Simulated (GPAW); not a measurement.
# The (100) face of bcc Ta (8-atom slab): surface electronic structure, part 4 of 4

Wanted: the bands by layer, the work function or ionisation potential, and valence spectra of the (100) face of bcc Ta (8-atom slab). Spin–orbit coupling is left out of the bands unless a step names it.

GPAW 26.7.0; DFT, PBEsol, PAW datasets of GPAW, plane waves, scalar-relativistic.

So far, work function, upper face (eV): step 3 (relaxing the atoms) 3.87; step 4 (layer-resolved bands, DOS and potential) 3.87.

### 5. Core levels by total-energy differences

System of this step: Ta. The cell holds 32 atoms: 32 Ta. Its edges and angles: a = 6.605 Å, b = 6.605 Å, c = 24.559 Å, α = 90.0°, β = 90.0°, γ = 90.0°. It derives from Ta. How the cell was made: stoichiometric; both faces alike. Regions: L1, 4 atoms (4 Ta); L2, 4 atoms (4 Ta); L3, 4 atoms (4 Ta); mid, 8 atoms (8 Ta); rest, 12 atoms (12 Ta). Vacuum lies along c.

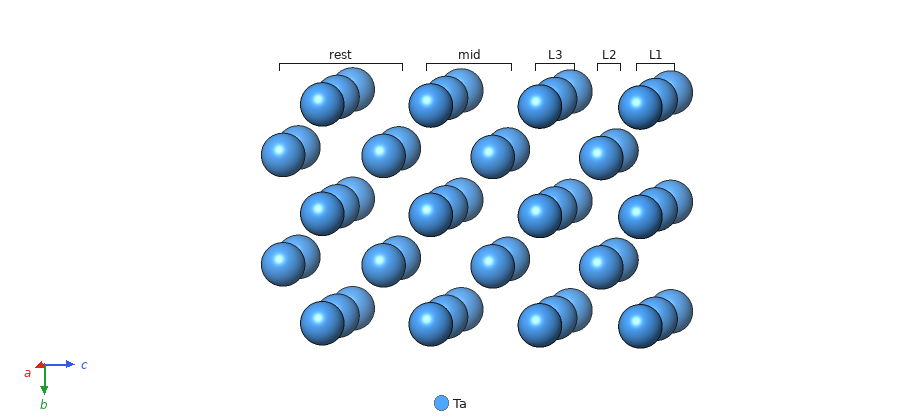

The cell of this step (tantalum blue). Some periodic images of atoms are drawn too.

Core levels are what XPS measures. Each chosen atom gets a core hole in a self-consistent pass of its own, in a cell repeated 2×2×1 to part the hole from its images.

run.py

```python
import json
import numpy as np
from ase import Atoms
from ase.parallel import paropen
from gpaw import GPAW, PW, FermiDirac, Mixer, MixerDif, setup_paths

setup_paths.insert(0, '.')
atoms = Atoms(['Ta', 'Ta', 'Ta', 'Ta', 'Ta', 'Ta', 'Ta', 'Ta', 'Ta', 'Ta', 'Ta', 'Ta', 'Ta', 'Ta', 'Ta', 'Ta', 'Ta', 'Ta', 'Ta', 'Ta', 'Ta', 'Ta', 'Ta', 'Ta', 'Ta', 'Ta', 'Ta', 'Ta', 'Ta', 'Ta', 'Ta', 'Ta'],
              cell=[[6.60512, 0.0, 0.0], [0.0, 6.60512, 0.0], [0.0, 0.0, 24.55896]],
              scaled_positions=[[0.5, 0.5, 0.725877], [0.5, 1.0, 0.725877], [1.0, 0.5, 0.725877], [1.0, 1.0, 0.725877], [0.25, 0.25, 0.668003], [0.25, 0.75, 0.668003], [0.75, 0.25, 0.668003], [0.75, 0.75, 0.668003], [0.5, 0.5, 0.601488], [0.5, 1.0, 0.601488], [1.0, 0.5, 0.601488], [1.0, 1.0, 0.601488], [0.25, 0.25, 0.533619], [0.25, 0.75, 0.533619], [0.75, 0.25, 0.533619], [0.75, 0.75, 0.533619], [0.5, 0.5, 0.466381], [0.5, 1.0, 0.466381], [1.0, 0.5, 0.466381], [1.0, 1.0, 0.466381], [0.25, 0.25, 0.398519], [0.25, 0.75, 0.398519], [0.75, 0.25, 0.398519], [0.75, 0.75, 0.398519], [0.5, 0.5, 0.331998], [0.5, 1.0, 0.331998], [1.0, 0.5, 0.331998], [1.0, 1.0, 0.331998], [0.25, 0.25, 0.274118], [0.25, 0.75, 0.274118], [0.75, 0.25, 0.274118], [0.75, 0.75, 0.274118]],
              pbc=(True, True, True))
params = dict(mode=PW(420),
              xc='PBEsol',
              kpts={'size': (6, 6, 1), 'gamma': True},
              occupations=FermiDirac(0.05),
              nbands=-8,
              maxiter=200,
              txt='gs.txt',
              mixer=Mixer(0.05, 8, 80))
atoms.calc = calc = GPAW(**params)
atoms.get_potential_energy()
ef = calc.get_fermi_level()
nk, ns = len(calc.get_ibz_k_points()), calc.get_number_of_spins()
out = dict(free=atoms.get_potential_energy(force_consistent=True), ef=ef, nel=calc.get_number_of_electrons(), cell=atoms.cell[:], frac=atoms.get_scaled_positions(wrap=False),
           eig=[[calc.get_eigenvalues(k, s) for k in range(nk)] for s in range(ns)], forces=atoms.get_forces(apply_constraint=False))
out['v'] = calc.get_electrostatic_potential().mean(axis=(0, 1))
out['site_potential'] = calc.get_atomic_electrostatic_potentials()
e0 = out['free'] + calc.get_reference_energy()
out['levels'] = {}
for i in [0, 4, 8, 12]:
    hole = atoms.copy()
    hole.calc = GPAW(**{**params, 'charge': -1, 'txt': f'hole{i}.txt', 'setups': {**params.get('setups', {}), i: 'hole' + params.get('setups', {}).get(atoms[i].symbol, '')}})
    out['levels'][i] = hole.get_potential_energy(force_consistent=True) + hole.calc.get_reference_energy() - e0
    with paropen('out.json', 'w') as f:
        json.dump(out, f, default=lambda a: a.tolist())
```

The run is started by

```sh
$ gpaw-setup -f PBEsol Ta > setup.log
$ gpaw-setup -f PBEsol --core-hole=4f,1.0 --name=hole Ta > setup.log
$ OMP_NUM_THREADS=1 mpirun -n 8 gpaw python run.py > run.log
```

Numbers of over 12 decimals in the logs are rounded to 6 here.

Log:

```text
__  _  _
 | _ |_)|_||  |
 |__||  | ||/\| - 26.7.0

units:  Angstrom and eV
cores:  8
OpenMP: True

Versions:

Paths:

Git-hashes:

OMP_NUM_THREADS: 1

Environment variables:
  GPAW_CPUPY:          False
  GPAW_DEBUG:          False
  GPAW_MPI_BACKEND:    cgpaw
  GPAW_MPI_OPTIONS:    None
  GPAW_NO_C_EXTENSION: False
  GPAW_NO_GPU_MPI:     False
  GPAW_TRACE:          False
  GPAW_USE_GPUS:       False

Input parameters:
  mode=PW(ecut=420.0),
  kpts=MonkhorstPack(size=(6, 6, 1), gamma=True),
  maxiter=200,
  mixer=Pulay(name='pulay', nmaxold=8, beta=0.05, weight=80, sigma=0.015, g_ss=None),
  nbands=-8,
  occupations=Occupations(name='fermi-dirac', width=0.05, fixmagmom=False),
  xc=XC(name='PBEsol')

Diagonalizing LCAO Hamiltonian
Converting LCAO to pw mode
     .---------------.
    /|               |
   / |               |
  /  |               |
 *   |               |
 |   |               |
 |   |               |
 |   |               |
[...]
| Ta|     Ta        |
 |   |  Ta      Ta   |
 Ta  |   Ta          |
 |   |Ta      Ta     |
 | Ta|     Ta        |
 |   |  Ta      Ta   |
 Ta  |   Ta          |
 |   |Ta      Ta     |
 | Ta|     Ta        |
 |   |  Ta      Ta   |
 Ta  |   Ta          |
 |   |Ta      Ta     |
 | Ta|     Ta        |
 |   |  Ta      Ta   |
 Ta  |   Ta          |
 |   |Ta      Ta     |
[...]
|   |               |
 |   |               |
 |   .---------------.
 |  /               /
 | /               /
 |/               /
 *---------------*

Atoms  # Å, Bohr magnetons
|    | symbol |        x |        y |         z |    initial magnetic moments |
|----|--------|----------|----------|-----------|-----------------------------|
|  0 |     Ta | 3.302560 | 3.302560 | 17.826784 | ( 0.0000,  0.0000,  0.0000) |
|  1 |     Ta | 3.302560 | 6.605120 | 17.826784 | ( 0.0000,  0.0000,  0.0000) |
|  2 |     Ta | 6.605120 | 3.302560 | 17.826784 | ( 0.0000,  0.0000,  0.0000) |
[...]
| 30 |     Ta | 4.953840 | 1.651280 |  6.732053 | ( 0.0000,  0.0000,  0.0000) |
| 31 |     Ta | 4.953840 | 4.953840 |  6.732053 | ( 0.0000,  0.0000,  0.0000) |

Unit cell  # Å
| periodic |        x |        y |         z |   lengths |    angles |
|----------|----------|----------|-----------|-----------|-----------|
|      yes | 6.605120 | 0.000000 |  0.000000 |  6.605120 | 90.000000 |
|      yes | 0.000000 | 6.605120 |  0.000000 |  6.605120 | 90.000000 |
|      yes | 0.000000 | 0.000000 | 24.558960 | 24.558960 | 90.000000 |

Number of symmetries: 8
Symmetry operations  # r_c * U_cc + t_c -> r_c
|   | kind |            matrix            |
|---|------|------------------------------|
| 0 |  E   |  1, 0, 0,  0, 1, 0,  0, 0, 1 |
| 1 |  σ   |  1, 0, 0,  0,-1, 0,  0, 0, 1 |
[...]
|    d |        |      23.579 |    1.307 |

    Using partial waves for Ta as LCAO basis

Reference energy: -13569476.489888  # eV

eigensolver:
  PPCG
  Converge bands: occupied
  niter=2

density mixing:
  Pulay-Mixer
  Linear mixing parameters: 0.05
  Old densities: 8
  Fourier metric: weight=80, sigma=0.015

occupation numbers:
  Fermi-Dirac:
    width: 0.0500  # eV

poisson solver:
  ecut: 3360.0  # eV

xc functional:
  name: PBEsol with 2 nearest neighbor stencil

Initialization done in: 16.521 s

convergence criteria:
- Maximum [total energy] change in last 3 cyles: 0.0005 eV / valence electron
- Maximum integral of absolute [dens]ity change: 0.0001 electrons / valence electron
- Maximum integral of absolute [eigenst]ate change: 4e-08 eV^2 / valence electron
maximum number of iterations: 200

SCF iterations
|iter     |     time |      energy | eigst |  dens |
|---------|----------|-------------|-------|-------|
|iter:   1|       0s | -344.464276 | +0.18 |       |
|iter:   2|      18s | -335.491769 | +0.07 | -1.13 |
|iter:   3|      36s | -330.680720 | -0.80 | -1.16 |
|iter:   4|      55s | -327.363897 | -0.70 | -1.23 |
[...]
|iter:  10|     164s | -323.659170 | -1.88 | -1.90 |
|iter:  11|     182s | -323.731363 | -2.14 | -2.05 |
|iter:  12|     200s | -323.749160c| -2.07 | -2.05 |
|iter:  13|     219s | -323.748375c| -2.78 | -2.33 |
|iter:  14|     237s | -323.817193c| -2.34 | -2.45 |
[...]
|iter:  27|     475s | -323.800973c| -4.78 | -3.77 |
|iter:  28|     493s | -323.801166c| -4.88 | -3.99 |
|iter:  29|     511s | -323.801258c| -5.03 | -4.22c|
|iter:  30|     529s | -323.801371c| -5.15 | -4.20c|
|iter:  31|     547s | -323.801437c| -5.25 | -4.30c|
[...]
|iter:  50|     807s | -323.801665c| -7.31 | -5.32c|
|iter:  51|     818s | -323.801666c| -7.38 | -5.29c|
|iter:  52|     829s | -323.801667c| -7.50c| -5.28c|

Converged in 52 steps
SCF loop duration: 847.725 s (16.302 s/step)
Energy contributions relative to reference atoms: (reference = -13569476.489888)

Energy contributions:
  Kinetic:         189.459822
  Coulomb:        -204.777304
  Zero:             -8.901941
  External:          0.000000
  Xc:             -299.450064
  Entropy:          -0.264359
  Spinorbit:         0.000000
  ----------------------------
  Free energy:    -323.933847
  Extrapolated:   -323.801667

dipole moment: (190.028195, 190.028195, -0.000202)  # |e|*Ang

Fermi level: 4.677
Eigenvalues  # (at kpt = [0.000, 0.000, 0.000])
| band index |      eig [eV] | occ [0-2] |
|------------|---------------|-----------|
|          0 |       -63.031 |     2.000 |
|        ... |               |           |
|        193 |         4.387 |     1.994 |
|        194 |         4.387 |     1.994 |
[...]
|        208 |         5.436 |     0.000 |
|        ... |               |           |
|        215 |         5.524 |     0.000 |

No gap
No difference between direct/indirect transitions

Forces  # eV/Ang
|        x |        y |        z |
|----------|----------|----------|
|  0.00000 |  0.00000 | -0.02720 |  # Ta   0
|  0.00000 |  0.00000 | -0.02718 |  # Ta   1
|  0.00000 |  0.00000 | -0.02718 |  # Ta   2
[...]
| -0.00000 |  0.00000 |  0.02851 |  # Ta  30
| -0.00000 | -0.00000 |  0.02851 |  # Ta  31

Force computation time: 4.217  # s
```

It took 46 min on 8 MPI ranks of Arm Neoverse V1, shared host.

The run was cut off at its time limit.

### 6. What came out

* work function: 3.87 eV
* states held at the top: 0.02 eV at Γ (48 % on each face); 0.04 eV at Γ (49 % on each face); 0.53 eV at Γ (41 % on each face)

What this shows: The Fermi level of the (100) face of bcc Ta (8-atom slab) lies 3.87 eV below the vacuum. 3 levels of weight over 0.3 between −3.0 and 1.6 eV at the labelled points keep to the outer layers (over 36 % in the top region, under 6 % in the middle), as surface states do (in so thin a slab a quantum-well level with a node in the middle can look the same); of these the nearest to the zero is at 0.02 eV (Γ). Small or evenly spaced maxima in the DOS and spectra can be ripples of the k-mesh or the slab's few quantum-well levels. Spin–orbit coupling is left out, which matters for the heavy atoms here. The slab's own atoms span 11.1 Å, so bulk bands appear as a few quantum-well levels, and states of the two faces can mix.

[Logs are printed without paths, hosts, clocks, repeated set-up lines and the standing remarks that a program may print on its own settings, such as how far it seeks lower states.]

[Hosts, paths, dates, database ids (printed as entryN), source tags and the programs' standing remarks are cut or masked in the printed files.]

[Maps of the electrostatic potential energy from the unnamed code leave out the sawtooth potential of an applied field or a dipole correction, so their vacuum need not be flat; work functions include it.]
